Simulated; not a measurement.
## From PBE to G0W0: PtSe2 (layers cut from the bulk crystal)

Aim: the quasiparticle gap of PtSe2 (layers cut from the bulk crystal), starting from PBE.

Main program and level: unnamed code; PBE, then G0W0 on it, plane waves, PAW.

## Step 1: Starting point

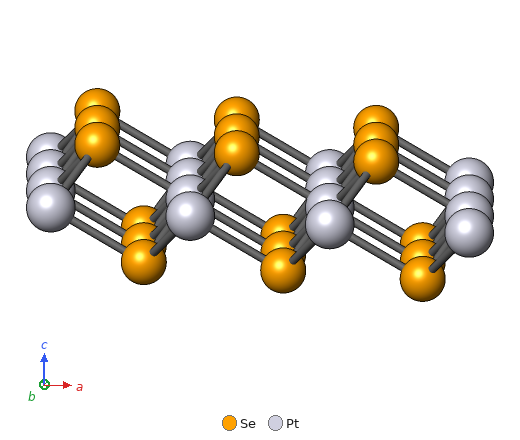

The cell as given, nearly edge on (selenium orange, platinum light grey). 3×3×1 cells are drawn. Some periodic images of atoms are drawn too.

The cell holds 3 atoms: 2 Se and 1 Pt. Cell: a = 3.724 Å, b = 3.724 Å, c = 32.300 Å, α = 90.0°, β = 90.0°, γ = 120.0°. It derives from PtSe2. Vacuum lies along c.

Coordinates:

```cif
data_structure
_symmetry_space_group_name_H-M 'P 1'
_symmetry_Int_Tables_number 1
_cell_length_a 3.7240
_cell_length_b 3.7240
_cell_length_c 32.3000
_cell_angle_alpha 90.000
_cell_angle_beta 90.000
_cell_angle_gamma 120.000
_cell_volume 387.93
loop_
_atom_site_label
_atom_site_type_symbol
_atom_site_fract_x
_atom_site_fract_y
_atom_site_fract_z
_atom_site_occupancy
Se1 Se 0.66667 0.33333 0.46082 1
Pt2 Pt 0.00000 0.00000 0.50000 1
Se3 Se 0.33333 0.66667 0.53918 1
```

The start is a generated structure, not a measured one. At the settings of the band run the largest force is still 0.07 eV/Å. Spin-orbit coupling is left out unless a step names it. The default PAW set here is soft_2. Its files were made with PBE. The Coulomb interaction is cut off across the vacuum.

## Step 2: Relaxation

Gaps follow bond lengths, so the structure is brought to rest first.

This step: DFT, PBE-D3(BJ), plane waves, PAW.

input.yaml

```yaml
crystal:
  lattice:
    - [3.724, 0.0, 0.0]
    - [-1.862, 3.2250786037, 0.0]
    - [0.0, 0.0, 32.3]
  atoms:
    - { symbol: Se, position: [0.66666667, 0.33333333, 0.460820429] }
    - { symbol: Pt, position: [0.0, 0.0, 0.5] }
    - { symbol: Se, position: [0.33333333, 0.66666667, 0.539179571] }
  periodic: [true, true, false]
kpoints:
  mp_grid: { grid: [6, 6, 1] }
hamiltonian:
  xc: pbe
  dispersion: d3bj
scf:
  occupations: { method: fermi_dirac, width: 0.02 }
relax:
  f_tol: 0.01
  max_steps: 100
  cell: {}
```

Started as:

```console
$ dft run input.yaml --threads 3 --pin off --max-ram 92160MiB --backend cuda --events-out ev --progress --plain --runs-dir out --devices 1 --max-vram 13GiB
```

Numbers of over 12 decimals in the logs are rounded to 6 here.

Log:

```text
GPUs: using 1 of 1 available (devices: 1).
Engine: dft, x86_64-unknown-linux-gnu
Pseudopotentials: kind: paw
Pseudopotential: Se, paw, valence charge 16, recommended cutoff 420 eV (normal), Se.paw
Pseudopotential: Pt, paw, valence charge 18, recommended cutoff 420 eV (normal), Pt.paw
Functional definition: PBE
  parameter kappa = 0.804
  parameter beta = 0.066725
  exchange = pbe_x(kappa = kappa, mu = beta*pi^2/3)
  correlation = pbe_c(beta = beta)
device memory: the entry about to start is reckoned to put 3.4 GiB on a device that reports 49.4 GiB free (of which the cap on the GPU budget leaves the run 13.0 GiB)
GPU FFT provider: cuFFT
GPU libraries: cuBLAS 13.8.2, cuFFT 12.4.0, cuSOLVER 12.3.4
Crystal: 3 atoms, lattice volume = 387.929 Å³
Basis set: ecut = 420 eV, 7667 PW (Γ), exchange–correlation on 50×50×432 points (8 copies of the dense FFT grid, shifted against one another)
Bands: 30, of which v1, the nominal top of the filled ones, is band 25 counted from 1 (24 counted from 0)
Symmetry: 12 space group operations
Space group: P-3m1 (ITA 164), of the structure as read, at distance tolerance 7.3e-5 Å
k-points: 7 of 36
Non-local potential: Se, projectors of the file, l = 0: 2, l = 1: 2, l = 2: 3, l = 3: 1
Non-local potential: Pt, projectors of the file, l = 0: 3, l = 1: 2, l = 2: 2, l = 3: 1
PAW form: soft (Blöchl's): semilocal exchange-correlation on the pseudo side does not see the compensation charge
PAW one-centre angular grid: Se, 590 points (default); XC on 64 Gauss nodes
PAW one-centre angular grid: Pt, 590 points (default); XC on 64 Gauss nodes
Initial density: superposition of atomic densities (neutral atoms: chi_scale 0, normalization atom), corrected by the library's trained network
Initial wavefunctions: pseudopotential atomic-orbital guess
GPU buffer pool allocated for 135000 grid points (all kernels)
GPU transforms: local potential and band sums: pruned to the plane-wave sphere, on 25×25×216
Functional: x = pbe(κ = 0.804, μ = 0.219515), c = pbe(β = 0.066725)
SCF iter   1: F=—  HF=-23463.223010 eV  |F-HF|=—  |Δ(HF+E_count)|=         —  Δρ=1.37e-3  dr2=7.09e-3  ethr=1.77e-3  ⟨swp⟩=13.3  Hψ=1335  notcnv=0
preconditioner: auto → Resta (q_TF=auto, 1.939 Å⁻¹)  ε∞=1.9  [insulator: Δε(μ)=1.734 eV  Ē_g=9.524 eV  σ=0.020 eV  W_gap=1.00  n_scr=18 (ndim 8)  ℏωp=8.8 eV  f_vac=0.807  D(μ)=0.00/eV (n_scr^D=0)  ε∞_Penn≈1.9  vacuum switching on, ρ_ref=6.6e-3 e/Å³]
SCF iter   2: F=—  HF=-23463.215924 eV  |F-HF|=—  |Δ(HF+E_count)|=   7.09e-3  Δρ=8.22e-4  dr2=4.17e-3  ethr=1.42e-5  ⟨swp⟩=4.3  Hψ=643  notcnv=0  defer=7
SCF iter   3: F=—  HF=-23463.215481 eV  |F-HF|=—  |Δ(HF+E_count)|=   4.43e-4  Δρ=4.07e-4  dr2=5.58e-4  ethr=8.34e-6  ⟨swp⟩=3.0  Hψ=347  notcnv=0  defer=7
SCF iter   4: F=—  HF=-23463.215583 eV  |F-HF|=—  |Δ(HF+E_count)|=   1.02e-4  Δρ=1.26e-4  dr2=3.99e-5  ethr=1.12e-6  ⟨swp⟩=2.9  Hψ=344  notcnv=0  defer=7
SCF iter   5: F=—  HF=-23463.215810 eV  |F-HF|=—  |Δ(HF+E_count)|=   2.27e-4  Δρ=3.65e-5  dr2=4.09e-6  ethr=7.98e-8  ⟨swp⟩=3.6  Hψ=376  notcnv=0  defer=7
SCF iter   6: F=—  HF=-23463.215815 eV  |F-HF|=—  |Δ(HF+E_count)|=   4.32e-6  Δρ=7.88e-6  dr2=5.45e-7  ethr=8.19e-9  ⟨swp⟩=3.0  Hψ=423  notcnv=0  defer=7
SCF iter   7: F=-23463.215815 eV  HF=-23463.215815 eV  |F-HF|=1.89e-8  |Δ(HF+E_count)|=   1.72e-8  Δρ=2.96e-6  dr2=7.05e-8  ethr=2.00e-10  ⟨swp⟩=7.3  Hψ=916  notcnv=0
SCF 1 converged in 7 iterations: F = -23463.215815 eV  dr2 = 7.05e-8
  greatest PAW one-centre occupation: 1.000 electrons in one spin orbital (limit 2), on the Pt atom at site 1 (counted from 0), in its partial waves of l = 0
relax step   1: F+E_penalty+E_count = -23463.21581453 eV  Δ(F+E_penalty+E_count) = +0.000e0 eV  max|allowed force component| = 5.839e-1 eV/Å  Δτ_max = 0.0000 Å  P = +1.299 N/m  Ω = 387.929 Å³  fix = [c, alpha, beta]  reactions: c +0.000 N/m  (7 SCF iters, dr2 threshold 1.00e-7 eV, accepted)
[...]
relax step   2: F+E_penalty+E_count = -23463.21765515 eV  Δ(F+E_penalty+E_count) = -1.841e-3 eV  max|allowed force component| = 5.469e-1 eV/Å  Δτ_max = 0.1105 Å  P = -1.306 N/m  Ω = 383.088 Å³  energy of the carried Pulay correction = +1.596e-4 eV  fix = [c, alpha, beta]  reactions: c -0.000 N/m  (7 SCF iters, dr2 threshold 3.00e-7 eV, accepted)
[...]
relax step   3: F+E_penalty+E_count = -23463.24497350 eV  Δ(F+E_penalty+E_count) = -2.732e-2 eV  max|allowed force component| = 2.080e-2 eV/Å  Δτ_max = 0.0527 Å  P = -0.104 N/m  Ω = 385.183 Å³  energy of the carried Pulay correction = +9.029e-5 eV  fix = [c, alpha, beta]  reactions: c -0.000 N/m  (7 SCF iters, dr2 threshold 3.00e-7 eV, accepted)
[...]
relax step   4: F+E_penalty+E_count = -23463.24503296 eV  Δ(F+E_penalty+E_count) = -5.946e-5 eV  max|allowed force component| = 1.393e-4 eV/Å  Δτ_max = 0.0012 Å  P = -0.018 N/m  Ω = 384.950 Å³  energy of the carried Pulay correction = +9.797e-5 eV  fix = [c, alpha, beta]  reactions: c -0.000 N/m  (5 SCF iters, dr2 threshold 2.70e-8 eV, accepted)
[...]
relax step   5: F+E_penalty+E_count = -23463.24492314 eV  Δ(F+E_penalty+E_count) = +1.098e-4 eV  max|allowed force component| = 1.643e-4 eV/Å  Δτ_max = 0.0000 Å  P = -0.018 N/m  Ω = 384.950 Å³  fix = [c, alpha, beta]  reactions: c -0.000 N/m  stress off target by 1.77e-2 N/m on what of the cell is left free  SCF on the basis re-selected at this cell (its energy is not comparable with the rows above)  (6 SCF iters)
basis re-selected at this cell: Δ(F+E_penalty+E_count) = +1.098e-4 eV, ΔP = -0.000 N/m vs the last step (what re-selecting the basis moved, of the pressure what is left beyond the Pulay correction that the steps carried, after the strain that the cell walked since its last selection, with what the two solves' SCF thresholds leave and, on support functions, any second-order correction that the steps lacked; it is no m [...]
SCF converged after 6 iterations
Free energy (F): -23463.244923 eV
Harris-Foulkes:  -23463.244923 eV  (|F-HF|=8.73e-11)
Internal energy: -23463.244923 eV  (E = F + TS)
E sigma→0 (E₀):  -23463.244923 eV
Fermi energy:    -4.858166 eV
--- Per-component energies (eV) ---
  E_band       = -1847.296812
  E_kinetic    = 873.332508
  E_local      = -134644.742386  (includes V_loc(G=0)·N_el)
  E_nonlocal   = -990.971071
  E_hartree    = 66633.331536
  E_xc         = -469.801897
  E_vxc        = -498.640948  (∫ρ·V_xc dr)
  E_paw        = -13277.684484  (= ΣΔE_a)
  E_vpaw       = 147.063066  (= ΣTr[D̂ρ^β])
  E_aug_tail   = -0.000982  (compensation charges beyond the density's cutoff)
  E_ewald      = 58414.186513
  E_disp       = -0.894659  (pairwise vdW)
  E_smearing   = -0.000000  (= −TS)
  E_closure    = -0.000000  (closes the sum)
  Σ components = -23463.244923   (vs F -23463.244923, Δ=0.00e0)
--- Forces (eV/Å), atoms counted from 1 ---
  atom   1  Se     0.00000000     0.00000000    -0.00016428
  atom   2  Pt     0.00000000     0.00000000     0.00000000
  atom   3  Se    -0.00000000    -0.00000000     0.00016428
  max |Σ_I F_I| component: 2.31e-18 eV/Å
--- 2D stress c σ (N/m, compression-positive) ---
       -0.017690      -0.000000      -0.000000
       -0.000000      -0.017690       0.000000
       -0.000000       0.000000      -0.000000
  P = ½ c Tr σ = -0.0177 N/m
--- Band table (eV; the first three rows and the last of 7) ---
  k-point 0: bands = [... 21 lower, -6.9596, -6.3265, -5.6690, -5.6690, -2.7000, -2.7000, -1.1530 (-1.1530°), -0.4512, ... 1 higher]
  k-point 1: bands = [... 21 lower, -7.6513, -5.9422, -5.8657, -5.7363, -4.0280, -3.0202, -0.3519 (-0.3521°), -0.0427, ... 1 higher]
  k-point 2: bands = [... 21 lower, -7.9807, -7.0673, -6.5021, -6.2755, -3.8722, -3.0718, -0.6852, 0.8231, ... 1 higher]
  k-point 6: bands = [... 21 lower, -8.1990, -7.9653, -6.6467, -6.6467, -3.8840, -3.8840, 0.3919, 2.4552, ... 1 higher]
  ° read free of the cell's end (the report's vacuum.weakly_bound_levels)
--- Relaxed structure (4 steps of the walk, 4 accepted, 1 SCFs on fresh bases) ---
  F+E_penalty+E_count = -23463.24492314 eV   max|allowed force component| = 1.643e-4 eV/Å   (the final SCF, on the basis selected at the relaxed cell)
  cell:  # Å, volume = 384.9501 Å³
    - [3.709673, 0.0, 0]
    - [-1.854837, 3.212671, 0]
    - [0, 0, 32.3]
  atoms:
    - { symbol: Se, position: [0.666667, 0.333333, 0.459068] }
    - { symbol: Pt, position: [0, 0, 0.5] }
    - { symbol: Se, position: [0.333333, 0.666667, 0.540932] }
```

It took 15 s on 1 × NVIDIA H100 80GB HBM3 (shared by 6 runs) with 3 threads of AMD EPYC 7R13 (Zen 3), shared host; peak memory 1 GiB.

Step by step:

```tsv
step	energy less that of the first step (eV)	largest force component (eV/Å)	volume (Å³)
1	0.0000	0.5839	387.93
2	-0.0018	0.5469	383.09
3	-0.0292	0.0208	385.18
4	-0.0292	0.0001	384.95
5*	-0.0291	0.0002	384.95
```

Relaxation steps marked * repeat the geometry before them on a plane-wave basis chosen anew for their cell, so energy and pressure can jump there.

Forces are held to the 12 operations that the run works with; a distortion that breaks them can't arise in this run.

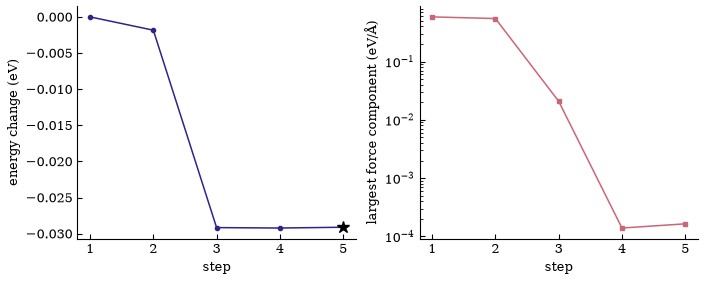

Energy and largest force along the relaxation. Stars mark steps on a basis chosen anew.

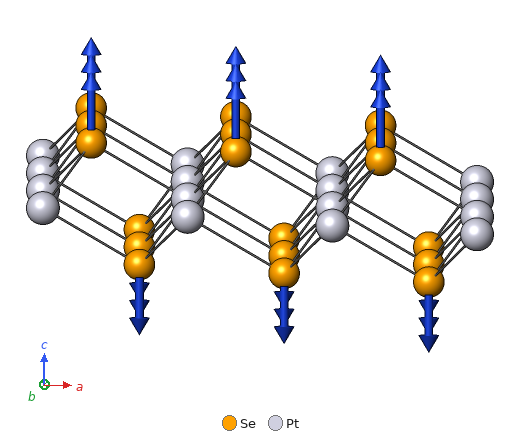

Displacements in the relaxation, exaggerated, measured against the changing cell; the longest in the cell stands for 0.06 Å. 3×3×1 cells are drawn. Some periodic images of atoms are drawn too.

```tsv
cell as run	before	after	change
a (Å)	3.724	3.710	-0.4 %
b (Å)	3.724	3.710	-0.4 %
```

The atoms that moved most (Å, along periodic axes as changes of fractional coordinates times the final cell, across vacuum about the mean position):

```tsv
atom	dx	dy	dz	length
Se3	0.000	0.000	0.057	0.057
Se1	0.000	0.000	-0.057	0.057
```

The relaxed structure:

```xyz
3
Lattice="3.7097 0.0000 0.0000 -1.8548 3.2127 0.0000 0.0000 0.0000 32.3000" Properties=species:S:1:pos:R:3
Se    1.8548    1.0709   14.8279
Pt    0.0000    0.0000   16.1500
Se    0.0000    2.1418   17.4721
```

## Step 3: The PBE band structure

The cheap functional maps the bands first; the places of the edges decide which points the dearer methods must see.

This step: DFT, PBE, plane waves, PAW.

The cell differs from the one that the last finished run ended in (c 32.300 → 28.500 Å).

input.yaml

```yaml
crystal:
  lattice:
    - [3.7096730211, 0.0, 0.0]
    - [-1.8548365106, 3.212671076, 0.0]
    - [0.0, 0.0, 28.5]
  atoms:
    - { symbol: Se, position: [0.6666666667, 0.3333333333, 0.4536101987] }
    - { symbol: Pt, position: [0.0, 0.0, 0.5] }
    - { symbol: Se, position: [0.3333333333, 0.6666666667, 0.5463898013] }
  periodic: [true, true, false]
kpoints:
  mp_grid: { grid: [6, 6, 1] }
  band_path:
    path:
      - [0, 0, 0]
      - [0.5, 0, 0]
      - [0.3333333333333, 0.3333333333333, 0]
      - [0, 0, 0]
    npoints: 10
hamiltonian:
  xc: pbe
scf:
  occupations: { method: fermi_dirac, width: 0.02 }
  n_extra_bands: 5
output:
  eigenvalues: true
  forces: true
  stress: true
  write_density: true
  write_potential: true
  elf: true
  volumetric_format: npy
```

Log:

```text
[...]
GPUs: using 1 of 1 available (devices: 1).
[...]
GPU FFT provider: cuFFT
GPU libraries: cuBLAS 13.8.2, cuFFT 12.4.0, cuSOLVER 12.3.4
Crystal: 3 atoms, lattice volume = 339.662 Å³
Basis set: ecut = 420 eV, 6671 PW (Γ), exchange–correlation on 50×50×384 points (8 copies of the dense FFT grid, shifted against one another)
Bands: 30, of which v1, the nominal top of the filled ones, is band 25 counted from 1 (24 counted from 0)
Symmetry: 12 space group operations
[...]
k-points: 7 of 36
[...]
GPU buffer pool allocated for 120000 grid points (all kernels)
[...]
SCF iter   1: F=—  HF=-23462.357925 eV  |F-HF|=—  |Δ(HF+E_count)|=         —  Δρ=1.54e-3  dr2=9.61e-3  ethr=1.77e-3  ⟨swp⟩=13.0  Hψ=1277  notcnv=0
[...]
SCF iter   7: F=-23462.350268 eV  HF=-23462.350268 eV  |F-HF|=2.67e-8  |Δ(HF+E_count)|=   8.82e-8  Δρ=3.56e-6  dr2=6.55e-8  ethr=2.00e-10  ⟨swp⟩=22.7  Hψ=2300  notcnv=0
SCF 1 converged in 7 iterations: F = -23462.350268 eV  dr2 = 6.55e-8
[...]
NSCF: frozen V_eff on 31 k-points
WARN: The input density's exchange-correlation potential varies sharply where the density is thin. Do not read a vacuum level from v_tot or v_xc, or from such a field of the output density. On a cell that repeats whose density bears no net charge and no dipole along the vacuum's axis use v_es (v_loc + v_h of the components); under efield.dipole_correction with no amplitude use v_es + v_field, which holds any external [...]
SCF converged after 7 iterations
Free energy (F): -23462.350268 eV
[...]
Internal energy: -23462.350268 eV  (E = F + TS)
E sigma→0 (E₀):  -23462.350268 eV
Fermi energy:    -4.857842 eV
[...]
--- Forces (eV/Å), atoms counted from 1 ---
  atom   1  Se     0.00000000     0.00000000    -0.07492536
  atom   2  Pt     0.00000000    -0.00000000     0.00000000
  atom   3  Se    -0.00000000    -0.00000000     0.07492536
  max |Σ_I F_I| component: 1.39e-17 eV/Å
--- 2D stress c σ (N/m, compression-positive) ---
        1.229044       0.000000       0.000000
       -0.000000       1.229044       0.000000
        0.000000       0.000000       0.000000
  P = ½ c Tr σ = 1.2290 N/m
--- Band table (eV; the first three rows and the last of 7) ---
  k-point 0: bands = [... 21 lower, -6.9592, -6.3262, -5.6687, -5.6687, -2.6996, -2.6996, -1.1525 (-1.1527°), -0.4471, ... 1 higher]
  k-point 1: bands = [... 21 lower, -7.6509, -5.9419, -5.8653, -5.7360, -4.0277, -3.0199, -0.3505 (-0.3516°), -0.0379, ... 1 higher]
  k-point 2: bands = [... 21 lower, -7.9803, -7.0669, -6.5018, -6.2752, -3.8719, -3.0714, -0.6849, 0.8240, ... 1 higher]
  k-point 6: bands = [... 21 lower, -8.1986, -7.9650, -6.6463, -6.6463, -3.8837, -3.8837, 0.3922, 2.4555, ... 1 higher]
  ° read free of the cell's end (the report's vacuum.weakly_bound_levels)
```

Elapsed: 8.6 s, on 1 × NVIDIA H100 80GB HBM3 (shared by 6 runs) with 3 threads; peak memory 1 GiB.

Reading the cycles: dr2 is the Hartree energy of the density residual (eV), the measure of convergence; HF is the Harris–Foulkes estimate of the energy, which meets the free energy F at convergence.

Numbers from this step:

```yaml
filled_bands: 25
gap: 1.385 eV
valence_top_at: k = (0.033, 0.033, 0.000)
conduction_bottom_at: k = (0.250, 0.000, 0.000)
least_direct_gap: 1.579 eV
cell_height: 28.5 Å
thickness_between_outer_atoms: 2.644 Å
ionisation_potential_top_face: 5.665 eV
electron_affinity_top_face: 4.279 eV
```

The gap is indirect, with the least direct gap 0.19 eV higher.

Electronic bands along the path, in eV, zero at the top of the highest nominally filled band:

```tsv
point	band 22	band 23	band 24	band 25	band 26	band 27	band 28	band 29
Γ	-1.29	-0.66	0.00	0.00	2.97	2.97	4.51	5.22
M	-2.31	-1.96	-1.80	-1.46	2.41	2.70	4.68	6.17
K	-2.53	-2.30	-0.98	-0.98	1.78	1.78	6.06	8.12
Γ	-1.29	-0.66	0.00	0.00	2.97	2.97	4.51	5.22
```

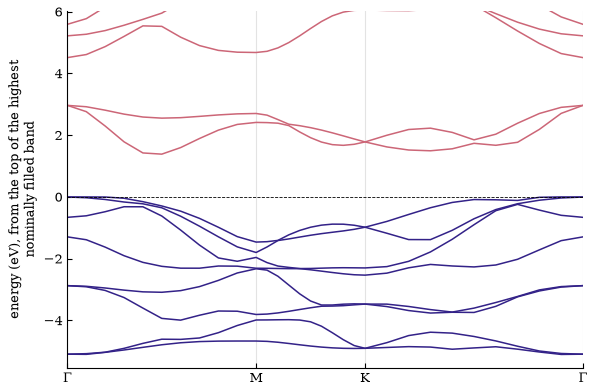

Electronic bands along the path; lines of filled and empty bands in two colours.

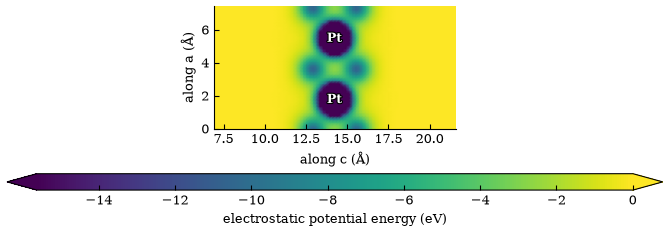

Electrostatic potential energy in the ca plane at fractional y = 0.000, with atoms of Pt within 0.2 Å of it. With pseudopotentials it is smooth inside the atoms' cores, unlike the true potential. The map starts off the cell's origin, so that atoms lie inside it. The far vacuum is left out of the map.

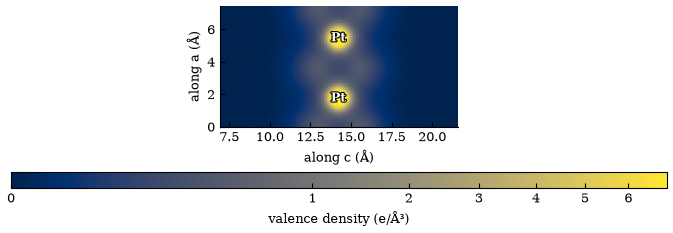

Valence density in the ca plane at fractional y = 0.000, with atoms of Pt within 0.2 Å of it. It is the smooth field of the valence electrons, not physical close to the nuclei. The map starts off the cell's origin, so that atoms lie inside it. The colour scale is stretched toward low values. The far vacuum is left out of the map.

(Part 1 of 2 ends here.)

[Paths, hosts, dates, memory and timing lines, banners, echoed tables and standing remarks are left out of the program output.]

[Logs are printed without paths, hosts, clocks, repeated set-up lines and the standing remarks that a program may print on its own settings, such as how far it seeks lower states.]

[Runs of the session that timed out or met a known fault of the program may be left out.]

[Cells called generated may have been cut or substituted from an entry of the Crystallography Open Database or the Materials Project.]

[Hosts, paths, dates, database ids (printed as entryN), source tags and the programs' standing remarks are cut or masked in the printed files.]
